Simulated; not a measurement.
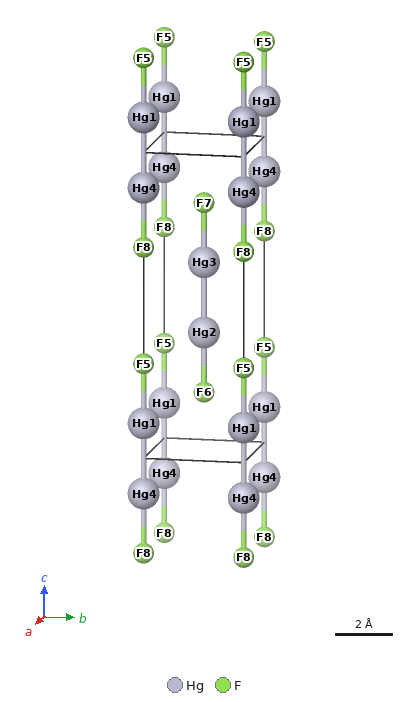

*The structure (ball-and-stick view of the cell of the calculation, seen slightly off an axis; atoms are numbered from 1 in the order of the input). An atom can appear more than once, as a periodic image.*

HgF: single-point calculation

The run: single-point calculation of HgF (I4/mmm, 8 atoms in the cell). Method and program: DFT r2SCAN, scalar-relativistic, plane waves, PAW, no spin polarisation.

The structure derives from an entry of the Crystallography Open Database. It belongs to a series of runs on one base structure; here: band edges sought over the zone. Figures and captions count atoms from 1; the log counts them from 0 in places.

Input file:
```yaml
crystal:
  lattice:
    - [3.6159221173, 0.0, 0.0]
    - [0.0, 3.6159221173, 0.0]
    - [0.0, 0.0, 11.0523120697]
  atoms:
    - { symbol: Hg, position: [0.0, 0.0, 0.1147769367] }
    - { symbol: Hg, position: [0.5, 0.5, 0.3852230633] }
    - { symbol: Hg, position: [0.5, 0.5, 0.6147769367] }
    - { symbol: Hg, position: [0.0, 0.0, 0.8852230633] }
    - { symbol: F, position: [0.0, 0.0, 0.3098308199] }
    - { symbol: F, position: [0.5, 0.5, 0.1901691801] }
    - { symbol: F, position: [0.5, 0.5, 0.8098308199] }
    - { symbol: F, position: [0.0, 0.0, 0.6901691801] }
basis:
  ecutwfc: 500
kpoints:
  mp_grid: { grid: [8, 8, 4] }
  band_path: { path: [VBM, CBM], npoints: 2 }
hamiltonian:
  xc: r2scan
scf:
  occupations: { method: gaussian, width: 0.02 }
output:
  forces: true
  stress: true
  eigenvalues: true
checkpoint:
  read: start.run
  write: ck
  compress: false
  write_wavefunctions: false
  write_every: 100000
```

Run as:
```bash
dft run input.yaml --threads 1 --pin off --max-ram 2560MiB --backend cpu --events-out ev --progress --plain --runs-dir out
```

The program's output:
```
Engine: dft, aarch64-unknown-linux-gnu
Pseudopotentials: kind: paw
Pseudopotential: Hg, paw, valence charge 20, recommended cutoff 500 eV (meta_gga), Hg.paw
Pseudopotential: F, paw, valence charge 7, recommended cutoff 500 eV (meta_gga), F.paw
Functional definition: r2SCAN
  parameter k0 = 0.174
  parameter k1 = 0.065
  parameter a1 = 4.9479
  exchange = r2scan_x(k0 = k0, k1 = k1, a1 = a1)
  correlation = r2scan_c
Crystal: 8 atoms, lattice volume = 144.508 Å³
Basis set: ecut = 500 eV, 3665 PW (Γ), exchange–correlation on 108×108×324 points (64 copies of the dense FFT grid, shifted against one another)
Bands: 65, of which v1, the nominal top of the filled ones, is band 54 counted from 1 (53 counted from 0)
Symmetry: 32 space group operations
Space group: I4/mmm (ITA 139), of the structure as read, at distance tolerance 5.2e-5 Å
k-points: 45 of 256
Non-local potential: Hg, projectors of the file, l = 0: 3, l = 1: 2, l = 2: 2, l = 3: 1
Non-local potential: F, projectors of the file, l = 0: 2, l = 1: 2, l = 2: 1
PAW form: soft (Blöchl's): semilocal exchange-correlation on the pseudo side does not see the compensation charge
PAW frozen core: Hg, regenerated for the run's functional (the file was generated under x = pbe(κ = 0.804, μ = 0.2195149727645171), c = pbe(β = 0.06672455060314922))
PAW frozen core: F, regenerated for the run's functional (the file was generated under x = pbe(κ = 0.804, μ = 0.2195149727645171), c = pbe(β = 0.06672455060314922))
PAW one-centre angular grid: Hg, 590 points (default); XC on 160 Gauss nodes
PAW one-centre angular grid: F, 302 points (default); XC on 160 Gauss nodes
Initial density: read from a saved state, or passed on in memory by an earlier SCF of this step, an earlier step, the calling program or the single point that the run made first
Initial wavefunctions: pseudopotential atomic-orbital guess
Functional: x = r2scan, c = r2scan; τ floored in thin density (d = 2e-4 eV/Å³)
iter 1 solved again at ethr=1.94e-7 eV; its pass at ethr=3.10e-3 eV (dr2=2.09e-4 eV) is discarded
SCF iter   1: F=—  HF=-58549.559362 eV  |F-HF|=—  |Δ(HF+E_count)|=         —  Δρ=5.87e-7  dr2=4.17e-10  dr2_τ=7.66e-11  ethr=1.94e-7  ⟨swp⟩=3.1  Hψ=18217  notcnv=0
eigensolver tolerance schedule: the retry pair's looser diagonalisation over-reported the residual by 502387.43 of it (diagonalisation noise at an unbounded share of the residual, at the tolerance the schedule requests for it); recorded, not acted on — ethr = c·dr2/N_el stays at c = 1.0e-1
preconditioner: auto → Resta (q_TF=auto, 2.599 Å⁻¹)  ε∞=4.7  [insulator: Δε(μ)=1.629 eV  Ē_g=13.935 eV  σ=0.020 eV  W_gap=1.00  n_scr=48 (ndim 8)  ℏωp=26.9 eV  f_vac=0.103  D(μ)=0.00/eV (n_scr^D=0)  ε∞_Penn≈4.7]
SCF iter   2: F=—  HF=-58549.559376 eV  |F-HF|=—  |Δ(HF+E_count)|=   1.44e-5  Δρ=2.85e-7  dr2=1.14e-10  dr2_τ=7.73e-11  ethr=1.00e-12  ⟨swp⟩=6.5  Hψ=11683  notcnv=0
SCF iter   3: F=-58549.559376 eV  HF=-58549.559376 eV  |F-HF|=3.64e-11  |Δ(HF+E_count)|=    0.00e0  Δρ=1.68e-7  dr2=3.85e-11  dr2_τ=7.29e-12  ethr=1.00e-12  ⟨swp⟩=1.0  Hψ=6030  notcnv=0
SCF 1 converged in 3 iterations: F = -58549.559376 eV  dr2 = 3.85e-11
  greatest PAW one-centre occupation: 1.001 electrons in one spin orbital (limit 2), on the Hg atom at site 3 (counted from 0), in its partial waves of l = 0
NSCF: frozen V_eff on 40 k-points
NSCF: frozen V_eff on 40 k-points
NSCF: frozen V_eff on 40 k-points
NSCF: frozen V_eff on 40 k-points
NSCF: frozen V_eff on 18 k-points
NSCF: frozen V_eff on 10 k-points
NSCF: frozen V_eff on 10 k-points
NSCF: frozen V_eff on 10 k-points
NSCF: frozen V_eff on 10 k-points
NSCF: frozen V_eff on 3 k-points
SCF converged after 3 iterations
Free energy (F): -58549.559376 eV
Harris-Foulkes:  -58549.559376 eV  (|F-HF|=3.64e-11)
Internal energy: -58549.559376 eV  (E = F + TS)
E sigma→0 (E₀):  -58549.559376 eV
Fermi energy:    8.828835 eV
--- Per-component energies (eV) ---
  E_band       = -2027.134469
  E_kinetic    = 3243.424304
  E_local      = -13725.261106  (includes V_loc(G=0)·N_el)
  E_nonlocal   = 594.473867
  E_hartree    = 5742.277996
  E_xc         = -1145.967583
  E_vxc        = -1617.158688  (∫ρ·V_xc dr)
  E_paw        = -40698.950731  (= ΣΔE_a)
  E_vpaw       = -2120.316452  (= ΣTr[D̂ρ^β])
  E_aug_tail   = 0.005241  (compensation charges beyond the density's cutoff)
  E_vtau       = 113.141914  (kinetic-family band-sum trace: ∫τ·v_τ [+ j·A + Jᵃ·Aᵃ] dr)
  E_ewald      = -12558.840087
  E_core_change = -0.721277  (= ΣΔE_core)
  E_smearing   = -0.000000  (= −TS)
  E_closure    = -0.000000  (closes the sum)
  Σ components = -58549.559376   (vs F -58549.559376, Δ=0.00e0)
--- Forces (eV/Å), atoms counted from 1 ---
  atom   1  Hg    -0.00000000     0.00000000    -0.00005930
  atom   2  Hg     0.00000000     0.00000000     0.00005930
  atom   3  Hg    -0.00000000     0.00000000    -0.00005930
  atom   4  Hg     0.00000000     0.00000000     0.00005930
  atom   5  F      0.00000000    -0.00000000    -0.00002075
  atom   6  F     -0.00000000     0.00000000     0.00002075
  atom   7  F      0.00000000    -0.00000000    -0.00002075
  atom   8  F     -0.00000000     0.00000000     0.00002075
  max |Σ_I F_I| component: 1.36e-20 eV/Å
--- Stress (GPa, compression-positive) ---
        0.817821       0.000000       0.000000
        0.000000       0.817821       0.000000
        0.000000       0.000000      -0.001109
  P = ⅓ Tr σ = 0.5448 GPa (5.448 kbar)
--- Band table (eV; the first three rows and the last of 45) ---
  k-point 0: bands = ["-107.0258", "-107.0258", "-107.0153", "-107.0153", "-55.0764", "-55.0753", "-54.8846", "-54.8835", "-54.8466", "-54.8466", "-54.8462", "-54.8462", "-54.8290", "-54.8290", "-54.8287", "-54.8287", "-15.0452", "-15.0366", "-14.6228", "-14.6183", "0.9472", "1.2272", "2.1820", "2.1820", "2.2047", "2.6578", "2.6578", "2.6614", "2.7420", "2.9346", "2.9692", "2.9692", "3.0203", "3.3595", "3.3759", "3.3959", "3.4024", "3.5382", "3.5829", "3.8845", "3.8845", "4.0688", "4.2163", "5.0153", "5.0153", "5.4669", "5.5237", "5.5237", "5.5298", "5.5298", "5.5374", "5.5374", "5.7208", "6.7644", "9.6434", "12.0157", "14.5120", "16.7494", "18.2606", "18.2606", "18.6208", "18.6208", "20.3306", "20.6161", "20.8339"]
  k-point 1: bands = ["-107.0258", "-107.0258", "-107.0153", "-107.0153", "-55.0762", "-55.0754", "-54.8845", "-54.8836", "-54.8465", "-54.8465", "-54.8463", "-54.8463", "-54.8290", "-54.8290", "-54.8287", "-54.8287", "-15.0440", "-15.0379", "-14.6222", "-14.6190", "0.9871", "1.1877", "2.2215", "2.2215", "2.2831", "2.5141", "2.5141", "2.6707", "2.7263", "2.9511", "3.0103", "3.0120", "3.1605", "3.1605", "3.3646", "3.3945", "3.4821", "3.5464", "3.5775", "3.7539", "3.7539", "3.9656", "4.7318", "5.1163", "5.1163", "5.4658", "5.4658", "5.5204", "5.5310", "5.5310", "5.5363", "5.5363", "5.6855", "6.3879", "10.0246", "11.6196", "14.8939", "16.4021", "18.3110", "18.3110", "18.5655", "18.5655", "20.6398", "20.6910", "20.7896"]
  k-point 2: bands = ["-107.0258", "-107.0258", "-107.0153", "-107.0153", "-55.0758", "-55.0758", "-54.8841", "-54.8841", "-54.8464", "-54.8464", "-54.8464", "-54.8464", "-54.8289", "-54.8289", "-54.8289", "-54.8289", "-15.0409", "-15.0409", "-14.6206", "-14.6206", "1.0868", "1.0868", "2.3368", "2.3368", "2.3368", "2.3368", "2.5540", "2.5540", "2.6956", "2.6956", "2.9836", "2.9836", "3.3783", "3.3783", "3.4691", "3.4691", "3.4691", "3.4691", "3.5632", "3.5632", "3.7255", "3.7255", "5.3099", "5.3099", "5.3099", "5.3099", "5.5071", "5.5071", "5.5337", "5.5337", "5.5337", "5.5337", "5.6875", "5.6875", "10.8179", "10.8179", "15.6583", "15.6583", "18.4358", "18.4358", "18.4358", "18.4358", "20.7054", "20.7054", "21.2899"]
  k-point 44: bands = ["-107.0257", "-107.0257", "-107.0152", "-107.0152", "-55.0753", "-55.0753", "-54.8837", "-54.8837", "-54.8496", "-54.8496", "-54.8496", "-54.8496", "-54.8319", "-54.8319", "-54.8319", "-54.8319", "-14.7790", "-14.7790", "-14.7777", "-14.7777", "1.1750", "1.1750", "1.8918", "1.8918", "1.8918", "1.8918", "2.4256", "2.4256", "3.1441", "3.1441", "3.1441", "3.1441", "3.2417", "3.2417", "3.5544", "3.5544", "3.5891", "3.5891", "3.7117", "3.7117", "4.9466", "4.9466", "4.9466", "4.9466", "5.3732", "5.3732", "5.3732", "5.3732", "5.3732", "5.3732", "5.7787", "5.7787", "8.0141", "8.0141", "12.8563", "12.8563", "13.5449", "13.5449", "13.5449", "13.5449", "16.7814", "16.7814", "16.7814", "16.7814", "18.3954"]
```

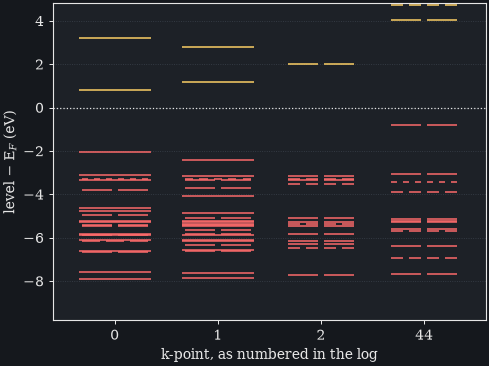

*Kohn–Sham levels near the Fermi level (dotted) at the few k-points that the log prints; levels within 0.02 eV of each other stand side by side.*

Among these points the highest filled and lowest empty levels are 1.63 eV apart, which is the gap on the mesh.

Key numbers:

- outcome: converged
- space group (tolerance 0.01 Å): I4/mmm (139)
- electrons treated: 108
- free energy: −58549.5594 eV
- Fermi energy: 8.829 eV
- gap on the k-point mesh: 1.63 eV
- gap on the band path: 1.63 eV
- pressure: 0.54 GPa
- largest force (length of the vector): under 0.001 eV/Å
- hardware: 1 thread of Arm Neoverse V2, 24 GiB of memory available, shared host
- wall time: 1.8 min
- peak memory: 0.79 GiB

Spin–orbit coupling is left out, which matters for Hg.
